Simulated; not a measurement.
Band-structure calculation, with input and output: InSe

The run: band-structure calculation of InSe (slab, 4 atoms in the cell). Method and program: DFT PBE+D3(BJ), scalar-relativistic, plane waves, PAW, no spin polarisation.

The structure derives from an entry of the Crystallography Open Database. It belongs to a series of runs on one base structure; here: field of -0.20 V/A along the normal, atoms held. Figures and captions count atoms from 1; the log counts them from 0 in places.

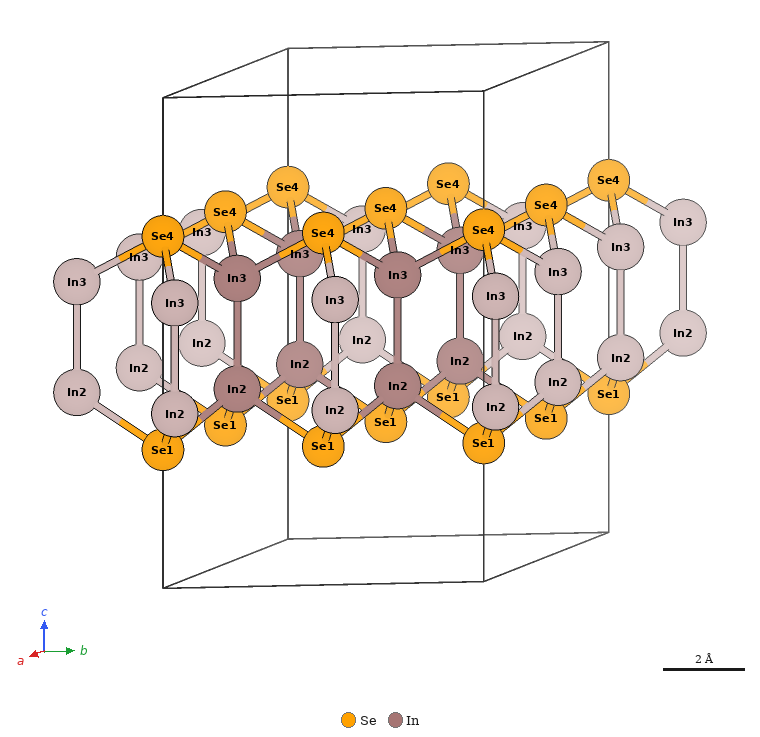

**Figure 1.** The structure (ball-and-stick view of the 2 × 2 repeat of the cell, with the vacuum cut short, seen slightly off an axis; neighbours outside the cell are drawn fainter; atoms are numbered from 1 in the order of the input). An atom can appear more than once, as a periodic image. Near neighbours in the periodic cell (some may lie outside the picture): Se has 3 In at 2.66 Å; In has 1 In at 2.79 Å and 3 Se at 2.66 Å.

Input
```yaml
crystal:
  lattice:
    - [4.0265600847, 0.0, 0.0]
    - [-2.0132800424, 3.4871033232, 0.0]
    - [0.0, 0.0, 36.7211901288]
  atoms:
    - { symbol: Se, position: [0.0, 0.0, 0.4266547739] }
    - { symbol: In, position: [0.6666666667, 0.3333333333, 0.4619360802] }
    - { symbol: In, position: [0.6666666667, 0.3333333333, 0.5380362293] }
    - { symbol: Se, position: [0.0, 0.0, 0.5733174808] }
  periodic: [true, true, false]
basis:
  ecutwfc: 420
kpoints:
  mp_grid: { grid: [12, 12, 1] }
  band_path:
    path:
      - [0, 0, 0]
      - [0.5, 0, 0]
      - [0.3333333333333, 0.3333333333333, 0]
      - [0, 0, 0]
    npoints: 8
hamiltonian:
  xc: pbe
  dispersion: d3bj
scf:
  occupations: { method: gaussian, width: 0.02 }
output:
  forces: true
  stress: true
  eigenvalues: true
  write_density: true
  write_potential: true
  elf: true
  volumetric_format: npy
efield:
  axis: 3
  amplitude: -0.2
```

Run on 2 threads of Intel Xeon (Granite Rapids), 96 GiB of memory available, shared host.

Launched with:
```bash
dft run input.yaml --threads 2 --pin off --max-ram 5120MiB --backend cpu --events-out ev --progress --plain --runs-dir out
```

What the program printed
```
Engine: dft, x86_64-unknown-linux-gnu
Pseudopotentials: kind: paw
Pseudopotential: Se, paw, valence charge 16, recommended cutoff 420 eV (normal), Se.paw
Pseudopotential: In, paw, valence charge 13, recommended cutoff 420 eV (normal), In.paw
Functional definition: PBE
  parameter kappa = 0.804
  parameter beta = 0.06672455060314922
  exchange = pbe_x(kappa = kappa, mu = beta*pi^2/3)
  correlation = pbe_c(beta = beta)
Crystal: 4 atoms, lattice volume = 515.603 Å³
Basis set: ecut = 420 eV, 10107 PW (Γ), exchange–correlation on 54×54×500 points (8 copies of the dense FFT grid, shifted against one another)
Bands: 35, of which v1, the nominal top of the filled ones, is band 29 counted from 1 (28 counted from 0)
Symmetry: 6 space group operations
k-points: 19 of 144 (time reversal used)
Non-local potential: Se, projectors of the file, l = 0: 2, l = 1: 2, l = 2: 3, l = 3: 1
Non-local potential: In, projectors of the file, l = 0: 2, l = 1: 2, l = 2: 2, l = 3: 2
PAW form: soft (Blöchl's): semilocal exchange-correlation on the pseudo side does not see the compensation charge
PAW one-centre angular grid: Se, 590 points (default); XC on 64 Gauss nodes
PAW one-centre angular grid: In, 590 points (default); XC on 64 Gauss nodes
Initial density: superposition of atomic densities (neutral atoms: chi_scale 0, normalization atom, screened)
Initial wavefunctions: pseudopotential atomic-orbital guess
Functional: x = pbe(κ = 0.804, μ = 0.2195149727645171), c = pbe(β = 0.06672455060314922)
SCF iter   1: F=—  HF=-22137.294741 eV  |F-HF|=—  |Δ(HF+E_count)|=         —  Δρ=1.43e-2  dr2=2.00e0  ethr=3.10e-3  p=-0.117 e·Å  V_vac-E_F(+/−)=4.43/6.89 eV  ⟨swp⟩=14.1  Hψ=3949  notcnv=0
efield: sawtooth ramp at fractional position 0.7772 (placed from the atoms, in the widest stretch of the axis that holds none; the zero of the levels goes with the place), width 0.4455; the density the first Hamiltonian is built on has a dipole p = -0.117 e·Å; `efield.dipole_correction` is off, so that where the cell repeats along the axis the dipole's images put a field D = -4.10e-2 V/Å through it; the planar-averaged density in the ramp window peaks in size at 9.0e-6 e/Å³
preconditioner: auto → Resta (q_TF=auto, 1.896 Å⁻¹)  ε∞=1.6  [insulator: Δε(μ)=1.717 eV  Ē_g=13.532 eV  σ=0.020 eV  W_gap=1.00  n_scr=64 (ndim 8)  ℏωp=10.1 eV  f_vac=0.749  D(μ)=0.00/eV (n_scr^D=0)  ε∞_Penn≈1.6  vacuum switching on, ρ_ref=1.3e-2 e/Å³]
SCF iter   2: F=—  HF=-22136.939915 eV  |F-HF|=—  |Δ(HF+E_count)|=   3.55e-1  Δρ=7.63e-3  dr2=8.11e-1  ethr=3.10e-3  p=-0.103 e·Å  V_vac-E_F(+/−)=4.44/7.08 eV  ⟨swp⟩=4.4  Hψ=1369  notcnv=0  defer=24
SCF iter   3: F=—  HF=-22136.837757 eV  |F-HF|=—  |Δ(HF+E_count)|=   1.02e-1  Δρ=4.51e-3  dr2=1.71e-1  ethr=1.40e-3  p=-0.128 e·Å  V_vac-E_F(+/−)=4.02/6.34 eV  ⟨swp⟩=3.6  Hψ=1163  notcnv=0  defer=23
SCF iter   4: F=—  HF=-22136.837079 eV  |F-HF|=—  |Δ(HF+E_count)|=   6.78e-4  Δρ=2.22e-3  dr2=1.47e-1  ethr=2.95e-4  p=-0.077 e·Å  V_vac-E_F(+/−)=3.71/6.69 eV  ⟨swp⟩=4.1  Hψ=1147  notcnv=0  defer=24
SCF iter   5: F=—  HF=-22136.825046 eV  |F-HF|=—  |Δ(HF+E_count)|=   1.20e-2  Δρ=1.03e-3  dr2=2.84e-2  ethr=2.54e-4  p=-0.130 e·Å  V_vac-E_F(+/−)=4.02/6.32 eV  ⟨swp⟩=3.3  Hψ=976  notcnv=0  defer=23
SCF iter   6: F=—  HF=-22136.823470 eV  |F-HF|=—  |Δ(HF+E_count)|=   1.58e-3  Δρ=4.66e-4  dr2=4.23e-3  ethr=4.90e-5  p=-0.119 e·Å  V_vac-E_F(+/−)=3.92/6.37 eV  ⟨swp⟩=2.9  Hψ=935  notcnv=0  defer=23
SCF iter   7: F=—  HF=-22136.823452 eV  |F-HF|=—  |Δ(HF+E_count)|=   1.76e-5  Δρ=1.18e-4  dr2=1.16e-4  ethr=7.30e-6  p=-0.113 e·Å  V_vac-E_F(+/−)=3.88/6.39 eV  ⟨swp⟩=2.4  Hψ=1047  notcnv=0  defer=23
SCF iter   8: F=—  HF=-22136.823502 eV  |F-HF|=—  |Δ(HF+E_count)|=   5.02e-5  Δρ=5.12e-5  dr2=1.05e-5  ethr=1.99e-7  p=-0.113 e·Å  V_vac-E_F(+/−)=3.87/6.39 eV  ⟨swp⟩=2.6  Hψ=1223  notcnv=0  defer=23
SCF iter   9: F=—  HF=-22136.823527 eV  |F-HF|=—  |Δ(HF+E_count)|=   2.51e-5  Δρ=3.08e-5  dr2=6.61e-6  ethr=1.81e-8  p=-0.113 e·Å  V_vac-E_F(+/−)=3.87/6.39 eV  ⟨swp⟩=2.9  Hψ=1465  notcnv=0  defer=23
SCF iter  10: F=—  HF=-22136.823525 eV  |F-HF|=—  |Δ(HF+E_count)|=   2.75e-6  Δρ=8.39e-6  dr2=4.47e-7  ethr=1.14e-8  p=-0.113 e·Å  V_vac-E_F(+/−)=3.87/6.39 eV  ⟨swp⟩=2.5  Hψ=1155  notcnv=0  defer=23
SCF iter  11: F=—  HF=-22136.823524 eV  |F-HF|=—  |Δ(HF+E_count)|=   3.85e-7  Δρ=3.31e-6  dr2=1.43e-7  ethr=1.72e-10  p=-0.113 e·Å  V_vac-E_F(+/−)=3.87/6.39 eV  ⟨swp⟩=25.2  Hψ=7574  notcnv=0
SCF iter  12: F=-22136.823524 eV  HF=-22136.823524 eV  |F-HF|=3.78e-8  |Δ(HF+E_count)|=   2.90e-9  Δρ=1.46e-6  dr2=4.78e-8  ethr=1.72e-10  p=-0.113 e·Å  V_vac-E_F(+/−)=3.87/6.39 eV  ⟨swp⟩=12.3  Hψ=4829  notcnv=0
SCF 1 converged in 12 iterations: F = -22136.823524 eV  dr2 = 4.78e-8
  greatest PAW one-centre occupation: 1.000 electrons in one spin orbital (limit 2), on the Se atom at site 0 (counted from 0), in its partial waves of l = 2
```

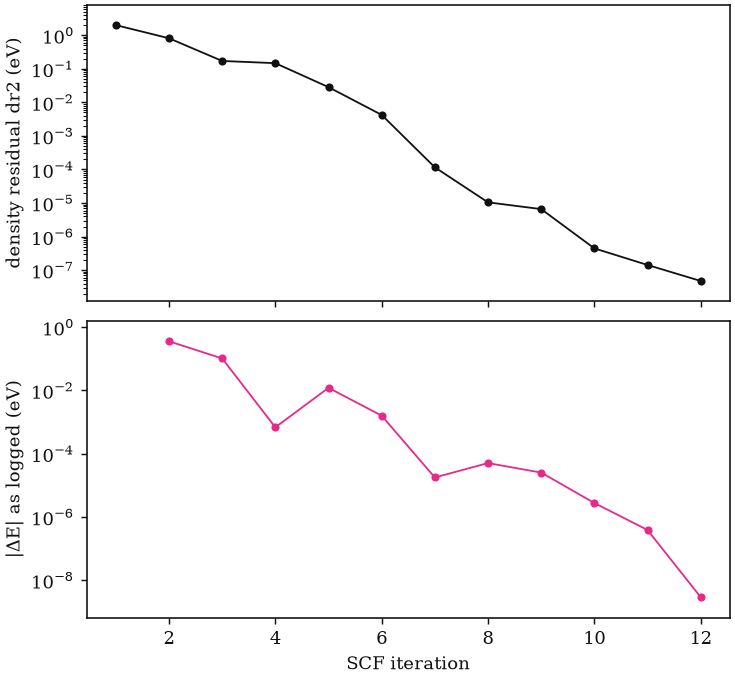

**Figure 2.** Convergence of the self-consistent field: density residual dr2 and size of the energy change against the SCF iteration. The residual falls at every step.

```
NSCF: frozen V_eff on 25 k-points
efield: sawtooth ramp at fractional position 0.7772 (kept from the solve that this one continues, or follows in the run), width 0.4455; the density the first Hamiltonian is built on has a dipole p = -0.113 e·Å; `efield.dipole_correction` is off, so that where the cell repeats along the axis the dipole's images put a field D = -3.97e-2 V/Å through it; the planar-averaged density in the ramp window peaks in size at 8.0e-6 e/Å³
WARN: The output density's exchange-correlation potential varies sharply where the density is thin. Do not read a vacuum level from v_tot or v_xc, or from such a field of the output density. On a cell that repeats whose density bears no net charge and no dipole along the vacuum's axis use v_es (v_loc + v_h of the components); under efield.dipole_correction with no amplitude use v_es + v_field, which holds any external_charges[].barrier, or the levels of the report's work_function block, which leave it out; under a non-zero efield.amplitude the vacuum is tilted and has no level; on a cell that repeats and bears such a dipole with no correction it is tilted too, and efield.dipole_correction with no amplitude gives each side of its ramp a level where efield: is served; in a cell that repeats whose density bears a net charge (total_charge, or a fill off its count) it is curved and has none; of a slab under crystal.periodic whose density bears no net charge use v_es, which has a level on each side, short of where the two are joined; of another it falls or rises all the way out and has none; of a slab beside external_charges read slab_vacuum_level instead, which it has where they leave it neutral. The grid or the basis barely resolves most such structure, and the values can differ between equally converged runs; as a rule a tighter scf.convergence.dr2_threshold does not remove it. Where the density itself ripples (under the LDA too) a higher basis.ecutwfc lessens it. The files hold the spikes' plane waves up to the density's cutoff. Files: v_tot_of_output_density and the like, and their columns of v_z.tsv (output.write_potential); v_xc_of_output_density and the like, and their columns of v_comp_z.tsv (output.write_potential_components). Measured: with its Gaussian average of σ = 0.25 Å subtracted twice, the exchange-correlation potential is over 0.1 eV at 15 of the grid points where the equally averaged density (valence and model cores) is under 1e-3 e/Å³, and 0.116 eV at the most among them, at an averaged density of 6.4e-10 e/Å³. See output.write_potential in the manual, Limitations
SCF converged after 12 iterations
Free energy (F): -22136.823524 eV
Harris-Foulkes:  -22136.823524 eV  (|F-HF|=3.78e-8)
Internal energy: -22136.823524 eV  (E = F + TS)
E sigma→0 (E₀):  -22136.823524 eV
Fermi energy:    -5.181052 eV
Dipole field:    D = -0.039612 V/Å  (p = -0.112872 e·Å, saw-weighted)
Work function:   not extracted (applied field tilts the vacuum); planar V_es + V_field profile in the machine report
Levels:          The Fermi level and band energies are counted from a zero that moves with the ramp; work functions are not
--- Per-component energies (eV) ---
  E_band       = -1634.804014
  E_kinetic    = 721.800313
  E_local      = -150693.387933  (includes V_loc(G=0)·N_el)
  E_nonlocal   = -457.049689
  E_hartree    = 74678.505847
  E_xc         = -638.185357
  E_vxc        = -393.745541  (∫ρ·V_xc dr)
  E_paw        = -12132.830936  (= ΣΔE_a)
  E_vpaw       = -169.435954  (= ΣTr[D̂ρ^β])
  E_aug_tail   = -0.001150  (compensation charges beyond the density's cutoff)
  E_efield     = -0.022574  (sawtooth field / dipole correction)
  E_vefield    = -0.022580  (∫n·V_field dr)
  E_ewald      = 66385.233837
  E_disp       = -0.885882  (pairwise vdW)
  E_smearing   = -0.000000  (= −TS)
  E_closure    = -0.000000  (closes the sum)
  Σ components = -22136.823524   (vs F -22136.823524, Δ=0.00e0)
--- Forces (eV/Å), atoms counted from 1 ---
  atom   1  Se    -0.00000000     0.00000000     0.03282725
  atom   2  In     0.00000000    -0.00000000    -0.03510206
  atom   3  In     0.00000000    -0.00000000    -0.03251387
  atom   4  Se    -0.00000000     0.00000000     0.03476973
  max |Σ_I F_I| component: 1.90e-5 eV/Å
--- 2D stress c σ (N/m, compression-positive) ---
        0.011105      -0.000000       0.000000
       -0.000000       0.011105       0.000000
        0.000000       0.000000       0.000000
  P = ½ c Tr σ = 0.0111 N/m
--- Band table (eV; the first three rows and the last of 19) ---
  k-point 0: bands = ["-52.6549", "-52.6549", "-52.6256", "-52.6256", "-52.6146", "-52.6032", "-52.6032", "-52.5753", "-52.5753", "-52.5649", "-20.0049", "-19.8226", "-19.8226", "-19.7459", "-19.7459", "-19.7182", "-19.7182", "-19.5512", "-19.5512", "-19.5205", "-18.5069", "-18.3604", "-11.3361", "-9.0303", "-6.4559", "-6.4559", "-6.3542", "-6.3542", "-6.0683", "-4.3666", "-3.1474", "-1.0154", "-0.9142", "-0.9142", "-0.2904"]
  k-point 1: bands = ["-52.6549", "-52.6549", "-52.6256", "-52.6256", "-52.6146", "-52.6032", "-52.6032", "-52.5753", "-52.5753", "-52.5649", "-20.0043", "-19.8464", "-19.8214", "-19.7637", "-19.7423", "-19.7283", "-19.7139", "-19.5713", "-19.5518", "-19.4938", "-18.4369", "-18.2939", "-11.2995", "-9.0492", "-6.8701", "-6.7513", "-6.5407", "-6.4316", "-6.0195", "-3.9993", "-2.7648", "-1.3360", "-0.9198", "-0.8458", "-0.2338"]
  k-point 2: bands = ["-52.6549", "-52.6549", "-52.6256", "-52.6256", "-52.6145", "-52.6032", "-52.6032", "-52.5754", "-52.5753", "-52.5648", "-20.0065", "-19.8995", "-19.8222", "-19.8190", "-19.7375", "-19.7316", "-19.7015", "-19.5894", "-19.5534", "-19.4600", "-18.2473", "-18.1127", "-11.2124", "-9.1792", "-7.6259", "-7.3827", "-6.7574", "-6.6290", "-5.9987", "-3.4539", "-2.4839", "-1.5825", "-0.7849", "-0.7134", "-0.5329"]
  k-point 18: bands = ["-52.6548", "-52.6548", "-52.6256", "-52.6256", "-52.6144", "-52.6031", "-52.6031", "-52.5754", "-52.5754", "-52.5647", "-20.1160", "-20.0115", "-19.9472", "-19.8415", "-19.7310", "-19.7040", "-19.6664", "-19.5857", "-19.5836", "-19.3856", "-17.2444", "-17.1554", "-11.3519", "-10.5600", "-9.0414", "-8.7199", "-7.7160", "-7.2503", "-7.0644", "-3.4231", "-2.8867", "-1.9506", "-0.9441", "0.4242", "1.4689"]
```

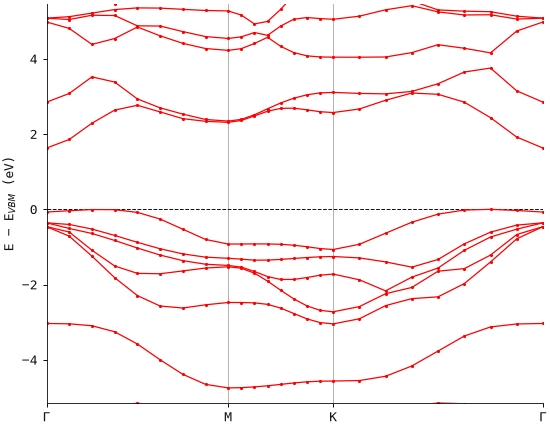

**Figure 3.** Band structure along Γ–M–K–Γ, with energies from the valence-band top. There is a gap of 1.63 eV on this path, indirect, from between K and Γ to Γ.

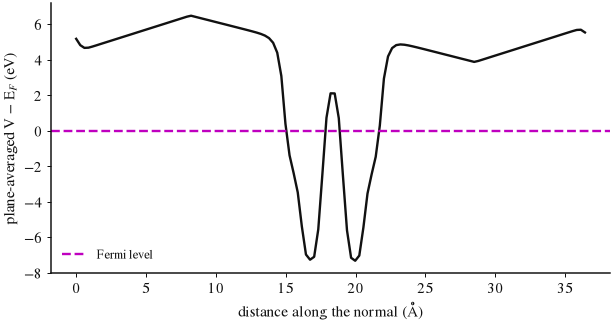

**Figure 4.** Plane average of the electrostatic potential energy of an electron across the cell, from the Fermi level.

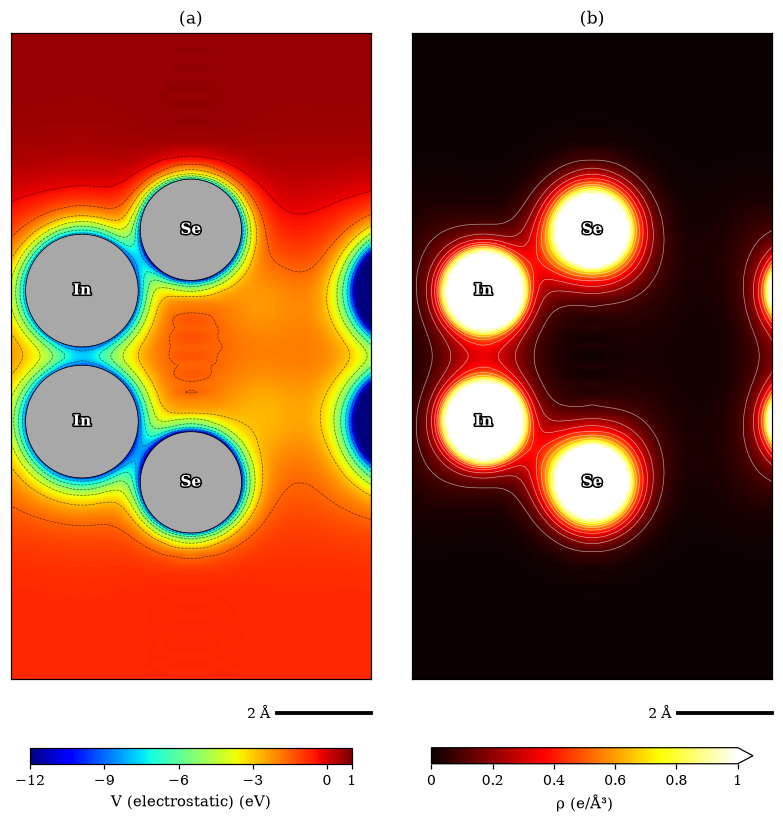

**Figure 5.** (a) electrostatic potential energy of an electron; (b) valence pseudo-density on the (110) plane of the calculation cell, a cut from vacuum to vacuum. Grey discs, where drawn, cover atomic cores. The section cuts through Se and In sites. In–Se (2.66 Å): ρ is about 0.39 e/Å³ halfway. In–In (2.79 Å): ρ is about 0.34 e/Å³ halfway. The density dies away to nearly zero in the vacuum. In a PAW calculation such maps are meaningful between the atoms, not at the nuclei.

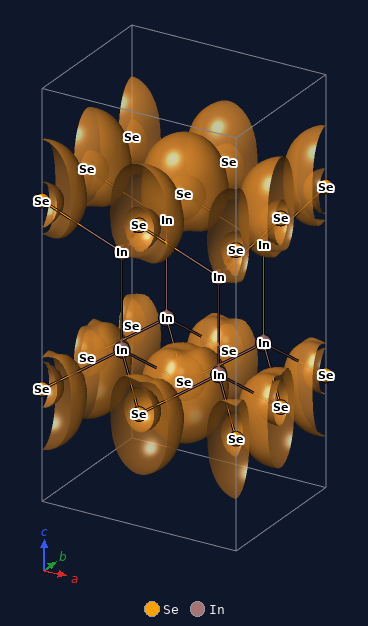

**Figure 6.** Isosurface of the electron localisation function at 0.7 (orange), seen at an oblique angle. Only the valence region is drawn (cores and ρ < 0.01 e/Å³ removed). Sticks mark near contacts. Profiles from the grid: In–Se (2.66 Å): the ELF is about 0.50 at the midpoint. In–In (2.79 Å): the ELF is about 0.55 at the midpoint.

Key numbers

```tsv
quantity	value
outcome	converged
electrons treated	58
free energy	−22136.8235 eV
Fermi energy	−5.181 eV
gap on the k-point mesh	1.63 eV
gap on the band path	1.63 eV
largest force (length of the vector)	0.035 eV/Å
wall time	23 s (CPU time 42 s)
peak memory	0.86 GiB
```

Remarks

Warnings of the run: the exchange-correlation potential is rough where the density is thin.
